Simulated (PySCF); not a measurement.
# Solver options tried on RbGa, part 2 of 2

PySCF 2.14.0; each run moves one setting of the base script, with the edits that it forces. The steps go on from the part before.

### Step 7. Second-order solver on

Variant 5 changes second-order solver: off → on.

Contents of input.py:

```python
from pyscf import gto, scf

mol = gto.M(
    atom='Rb 0 0 0; Ga 0 0 3.102',
    basis='sbkjc',
    ecp={'Rb': 'sbkjc', 'Ga': 'sbkjc'},
    charge=0,
    spin=0,
    verbose=4,
)
mf = scf.RHF(mol)
mf = mf.newton()
mf.kernel()
mf.stability(internal=True, external=True)
mf.dip_moment()
print('orbital energies (hartree):', mf.mo_energy[..., max(0, mol.nelec[1]-3):mol.nelec[0]+3].round(4))
```

Started as:

```sh
> OMP_NUM_THREADS=1 python input.py
```

Log:

```text
PySCF version 2.14.0

[INPUT] verbose = 4
[INPUT] num. atoms = 2
[INPUT] num. electrons = 22
[INPUT] charge = 0
[INPUT] spin (= nelec alpha-beta = 2S) = 0
[INPUT] symmetry False subgroup None
[INPUT] Mole.unit = angstrom
[INPUT] Symbol           X                Y                Z      unit          X                Y                Z       unit  Magmom
[INPUT]  1 Rb     0.000000000000   0.000000000000   0.000000000000 AA    0.000000000000   0.000000000000   0.000000000000 Bohr   0.0
[INPUT]  2 Ga     0.000000000000   0.000000000000   3.102000000000 AA    0.000000000000   0.000000000000   5.861930438401 Bohr   0.0

nuclear repulsion = 3.58243759810445
number of shells = 15
number of NR pGTOs = 78
number of NR cGTOs = 39
basis = sbkjc
ecp = {'Rb': 'sbkjc', 'Ga': 'sbkjc'}

******** <class 'pyscf.soscf.newton_ah.SecondOrderRHF'> ********
method = SecondOrderRHF
initial guess = minao
damping factor = 0
level_shift factor = 0
DIIS = <class 'pyscf.scf.diis.CDIIS'>
diis_start_cycle = 1
diis_space = 8
diis_damp = 0
SCF conv_tol = 1e-09
SCF conv_tol_grad = None
SCF max_cycles = 50
direct_scf = True
direct_scf_tol = 1e-13
******** <class 'pyscf.scf.hf.RHF'> Newton solver flags ********
SCF tol = 1e-09
conv_tol_grad = None
max. SCF cycles = 50
direct_scf = True
direct_scf_tol = 1e-13
max_cycle_inner = 12
max_stepsize = 0.05
ah_start_tol = 1e+09
ah_level_shift = 0
ah_conv_tol = 1e-12
ah_lindep = 1e-14
ah_start_cycle = 1
ah_max_cycle = 40
ah_grad_trust_region = 2.5
kf_interval = 4
kf_trust_region = 5
canonicalization = True
Set conv_tol_grad to 3.16228e-05
Initial guess from minao.
  HOMO = 0.0397329982950681  LUMO = 0.0424485274395703  gap/eV = 0.07389
Initial guess E= -202.194476852411  |g|= 12.8997
macro= 0  E= -220.948902025696  delta_E= -18.7544  |g|= 10.9447  3 KF 15 JK
macro= 1  E= -242.04909268427  delta_E= -21.1002  |g|= 8.88886  3 KF 15 JK
macro= 2  E= -248.641848450895  delta_E= -6.59276  |g|= 4.95986  3 KF 15 JK
macro= 3  E= -252.075522730573  delta_E= -3.43367  |g|= 0.792156  3 KF 16 JK
macro= 4  E= -252.210232376813  delta_E= -0.13471  |g|= 0.135602  3 KF 19 JK
macro= 5  E= -252.21290035659  delta_E= -0.00266798  |g|= 0.0731898  3 KF 21 JK
macro= 6  E= -252.212829499513  delta_E= 7.08571e-05  |g|= 0.0552105  1 KF 6 JK
macro= 7  E= -252.212727577751  delta_E= 0.000101922  |g|= 0.103632  1 KF 8 JK
macro= 8  E= -252.217570327349  delta_E= -0.00484275  |g|= 0.099487  1 KF 5 JK
macro= 9  E= -252.218266093711  delta_E= -0.000695766  |g|= 0.391323  2 KF 12 JK
macro= 10  E= -254.242360108725  delta_E= -2.02409  |g|= 1.78837  3 KF 15 JK
macro= 11  E= -256.3337833325  delta_E= -2.09142  |g|= 1.73479  3 KF 15 JK
macro= 12  E= -257.209696920514  delta_E= -0.875914  |g|= 0.529424  3 KF 12 JK
macro= 13  E= -257.236125632408  delta_E= -0.0264287  |g|= 0.00474057  5 KF 27 JK
macro= 14  E= -257.236185857552  delta_E= -6.02251e-05  |g|= 0.0050659  1 KF 5 JK
macro= 15  E= -257.236268090283  delta_E= -8.22327e-05  |g|= 4.45681e-05  4 KF 31 JK
macro= 16  E= -257.236268090283  delta_E= -2.27374e-13  |g|= 8.14718e-06  1 KF 2 JK
Canonicalize SCF orbitals
macro X = 17  E=-257.236268090283  |g|= 8.14718e-06  total 44 KF 257 JK
converged SCF energy = -257.236268090283
rhf_internal: lowest eigs of H = [0.05092596 0.05092688 0.29279545]
<class 'pyscf.soscf.newton_ah.SecondOrderRHF'> wavefunction is stable in the internal stability analysis
rhf_real2complex: lowest eigs of H = [-0.01306826 -0.01306448  0.04030946]
<class 'pyscf.soscf.newton_ah.SecondOrderRHF'> wavefunction has an real -> complex instability
rhf_external: lowest eigs of H = [-0.05629358 -0.0470327  -0.04702061]
<class 'pyscf.soscf.newton_ah.SecondOrderRHF'> wavefunction has an RHF/RKS -> UHF/UKS instability
Dipole moment(X, Y, Z, Debye): -0.00014, -0.00009, -3.29344
orbital energies (hartree): [-1.1312 -0.4181 -0.136   0.0174  0.0174  0.0193]
```

It took 1.8 s on 1 thread of Arm Neoverse V1, shared host.

Result: E(SCF) = -257.236268 Eh (no change), μ = 3.29 D, internal stable; real -> complex unstable; RHF/RKS -> UHF/UKS unstable.

### Step 8. Initial guess mod_huckel

Variant 6 changes initial guess: minao → mod_huckel.

Contents of input.py:

```python
from pyscf import gto, scf

mol = gto.M(
    atom='Rb 0 0 0; Ga 0 0 3.102',
    basis='sbkjc',
    ecp={'Rb': 'sbkjc', 'Ga': 'sbkjc'},
    charge=0,
    spin=0,
    verbose=4,
)
mf = scf.RHF(mol)
mf.init_guess = 'mod_huckel'
mf.kernel()
mf.stability(internal=True, external=True)
mf.dip_moment()
print('orbital energies (hartree):', mf.mo_energy[..., max(0, mol.nelec[1]-3):mol.nelec[0]+3].round(4))
```

Started as:

```sh
> OMP_NUM_THREADS=1 python input.py
```

Log:

```text
PySCF version 2.14.0

[INPUT] verbose = 4
[INPUT] num. atoms = 2
[INPUT] num. electrons = 22
[INPUT] charge = 0
[INPUT] spin (= nelec alpha-beta = 2S) = 0
[INPUT] symmetry False subgroup None
[INPUT] Mole.unit = angstrom
[INPUT] Symbol           X                Y                Z      unit          X                Y                Z       unit  Magmom
[INPUT]  1 Rb     0.000000000000   0.000000000000   0.000000000000 AA    0.000000000000   0.000000000000   0.000000000000 Bohr   0.0
[INPUT]  2 Ga     0.000000000000   0.000000000000   3.102000000000 AA    0.000000000000   0.000000000000   5.861930438401 Bohr   0.0

nuclear repulsion = 3.58243759810445
number of shells = 15
number of NR pGTOs = 78
number of NR cGTOs = 39
basis = sbkjc
ecp = {'Rb': 'sbkjc', 'Ga': 'sbkjc'}

******** <class 'pyscf.scf.hf.RHF'> ********
method = RHF
initial guess = mod_huckel
damping factor = 0
level_shift factor = 0
DIIS = <class 'pyscf.scf.diis.CDIIS'>
diis_start_cycle = 1
diis_space = 8
diis_damp = 0
SCF conv_tol = 1e-09
SCF conv_tol_grad = None
SCF max_cycles = 50
direct_scf = True
direct_scf_tol = 1e-13
Set gradient conv threshold to 3.16228e-05
Initial guess from on-the-fly Huckel, doi:10.1021/acs.jctc.8b01089,
employing the updated GWH rule from doi:10.1021/ja00480a005.
Spherically averaged atomic HF for {'Ga', 'Rb'}

******** 1 electron system ********
Atomic HF for atom  Rb  converged. SCF energy = -0.139983884252828

******** <class 'pyscf.scf.atom_hf.AtomSphAverageRHF'> ********
method = AtomSphAverageRHF
initial guess = minao
damping factor = 0
level_shift factor = 0
DIIS = <class 'pyscf.scf.diis.CDIIS'>
diis_start_cycle = 1
diis_space = 8
diis_damp = 0
SCF conv_tol = 1e-09
SCF conv_tol_grad = None
SCF max_cycles = 50
direct_scf = True
direct_scf_tol = 1e-13
atom = Ga
Set gradient conv threshold to 3.16228e-05
Initial guess from minao.
init E= -247.993800446694
cycle= 1 E= -243.849828542503  delta_E= 4.14  |g|=    0  |ddm|= 5.12
cycle= 2 E= -251.05228246009  delta_E= -7.2  |g|=    0  |ddm|= 6.02
cycle= 3 E= -257.000009289267  delta_E= -5.95  |g|=    0  |ddm|= 3.34
cycle= 4 E= -257.022686179752  delta_E= -0.0227  |g|=    0  |ddm|= 0.507
cycle= 5 E= -257.023405153584  delta_E= -0.000719  |g|=    0  |ddm|= 0.118
cycle= 6 E= -257.023421555892  delta_E= -1.64e-05  |g|=    0  |ddm|= 0.0233
cycle= 7 E= -257.023421891693  delta_E= -3.36e-07  |g|=    0  |ddm|= 0.00161
cycle= 8 E= -257.023421893242  delta_E= -1.55e-09  |g|=    0  |ddm|= 0.000137
cycle= 9 E= -257.023421893251  delta_E= -8.36e-12  |g|=    0  |ddm|= 6.63e-06
Extra cycle  E= -257.023421893251  delta_E=    0  |g|=    0  |ddm|= 5.05e-07
Atomic HF for atom  Ga  converged. SCF energy = -257.023421893251

  HOMO = -0.0405919132723669  LUMO = 0.00828841230980965  gap/eV = 1.33010
init E= -257.174011429887
  HOMO = -0.157241468221081  LUMO = -0.0443452844263081  gap/eV = 3.07206
cycle= 1 E= -257.230780665826  delta_E= -0.0568  |g|= 0.0927  |ddm|= 0.782
  HOMO = -0.134870120571658  LUMO = 0.0176675347319484  gap/eV = 4.15076
cycle= 2 E= -257.234477890472  delta_E= -0.0037  |g|= 0.082  |ddm|= 0.272
  HOMO = -0.136405647859009  LUMO = 0.0173442253311366  gap/eV = 4.18375
cycle= 3 E= -257.235440595707  delta_E= -0.000963  |g|= 0.0154  |ddm|= 0.0567
  HOMO = -0.136789031413617  LUMO = 0.0175591504795025  gap/eV = 4.20003
cycle= 4 E= -257.236103115446  delta_E= -0.000663  |g|= 0.00655  |ddm|= 0.11
  HOMO = -0.135763377970042  LUMO = 0.0176446192020911  gap/eV = 4.17444
cycle= 5 E= -257.236259801205  delta_E= -0.000157  |g|= 0.00132  |ddm|= 0.0758
  HOMO = -0.136026912642436  LUMO = 0.0174143475703711  gap/eV = 4.17535
cycle= 6 E= -257.236267420484  delta_E= -7.62e-06  |g|= 0.000378  |ddm|= 0.0176
  HOMO = -0.135985112924176  LUMO = 0.0174186547402679  gap/eV = 4.17433
cycle= 7 E= -257.236268086298  delta_E= -6.66e-07  |g|= 5.21e-05  |ddm|= 0.00598
  HOMO = -0.135980769098269  LUMO = 0.0174117773854828  gap/eV = 4.17402
cycle= 8 E= -257.236268090172  delta_E= -3.87e-09  |g|= 1.03e-05  |ddm|= 0.000342
  HOMO = -0.135982619506465  LUMO = 0.0174110065631378  gap/eV = 4.17405
cycle= 9 E= -257.236268090315  delta_E= -1.44e-10  |g|= 1.15e-06  |ddm|= 8.96e-05
  HOMO = -0.135982593465777  LUMO = 0.0174109189116684  gap/eV = 4.17405
Extra cycle  E= -257.236268090317  delta_E= -1.14e-12  |g|= 4.04e-07  |ddm|= 7.04e-06
converged SCF energy = -257.236268090317
rhf_internal: lowest eigs of H = [0.05092579 0.05092771 0.2927794 ]
<class 'pyscf.scf.hf.RHF'> wavefunction is stable in the internal stability analysis
rhf_real2complex: lowest eigs of H = [-0.01306824 -0.01306815  0.04029837]
<class 'pyscf.scf.hf.RHF'> wavefunction has an real -> complex instability
rhf_external: lowest eigs of H = [-0.05629505 -0.04703228 -0.04702591]
<class 'pyscf.scf.hf.RHF'> wavefunction has an RHF/RKS -> UHF/UKS instability
Dipole moment(X, Y, Z, Debye):  0.00000,  0.00000, -3.29347
orbital energies (hartree): [-1.1312 -0.4181 -0.136   0.0174  0.0174  0.0193]
```

Run time: 1.3 s. Hardware: 1 thread of Arm Neoverse V1, shared host.

Result: E(SCF) = -257.236268 Eh (no change), 9 cycles, μ = 3.29 D, internal stable; real -> complex unstable; RHF/RKS -> UHF/UKS unstable.

### Step 9. All runs together

The summary covers parts 1 to 2.

| run | E(SCF) (hartree) | from base (eV) | cycles | gap (eV) | SCF dipole (D) | after the SCF |
| --- | --- | --- | --- | --- | --- | --- |
| base | -257.236268 | 0 | 14 | 4.17 | 3.29 | unstable: real -> complex, RHF/RKS -> UHF/UKS |
| damping 0.8 | -257.236268 | 0.0000 | 16 | 4.17 | 3.29 | unstable: real -> complex, RHF/RKS -> UHF/UKS |
| convergence threshold 1e-16 hartree | -257.236268 | 0.0000 | 20 | 4.17 | 3.29 | unstable: real -> complex, RHF/RKS -> UHF/UKS |
| convergence threshold 1e-13 hartree | -257.236268 | 0.0000 | 16 | 4.17 | 3.29 | unstable: real -> complex, RHF/RKS -> UHF/UKS |
| initial guess sap | -257.213898 | +0.6087 | 12 | 2.82 | 7.93 | unstable: internal, real -> complex, RHF/RKS -> UHF/UKS |
| second-order solver on | -257.236268 | 0.0000 | 17 macro | 4.17 | 3.29 | unstable: real -> complex, RHF/RKS -> UHF/UKS |
| initial guess mod_huckel | -257.236268 | 0.0000 | 9 | 4.17 | 3.29 | unstable: real -> complex, RHF/RKS -> UHF/UKS |

Wall time on 1 thread of Arm Neoverse V1, shared host, start-up included: base 1.3 s; damping 0.8 1.3 s; convergence threshold 1e-16 hartree 1.3 s; convergence threshold 1e-13 hartree 1.3 s; initial guess sap 1.3 s; second-order solver on 1.8 s; initial guess mod_huckel 1.3 s.

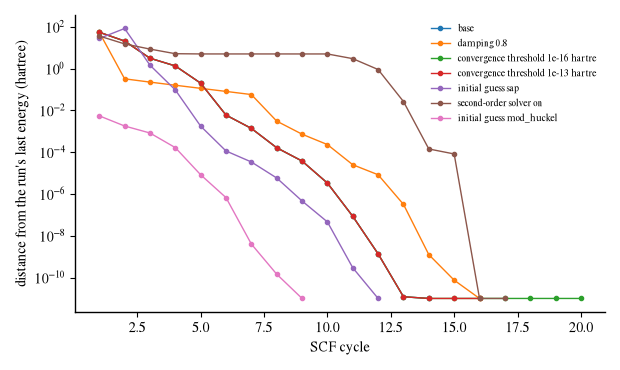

How each run approaches its own final energy.

No change of the SCF energy comes from damping 0.8 or convergence threshold 1e-16 hartree or convergence threshold 1e-13 hartree or second-order solver on or initial guess mod_huckel. With initial guess sap the SCF ends in another solution, 0.61 eV higher: the path to self-consistency decides the state here. The base needs 14 cycles and the run with initial guess mod_huckel needs 9.
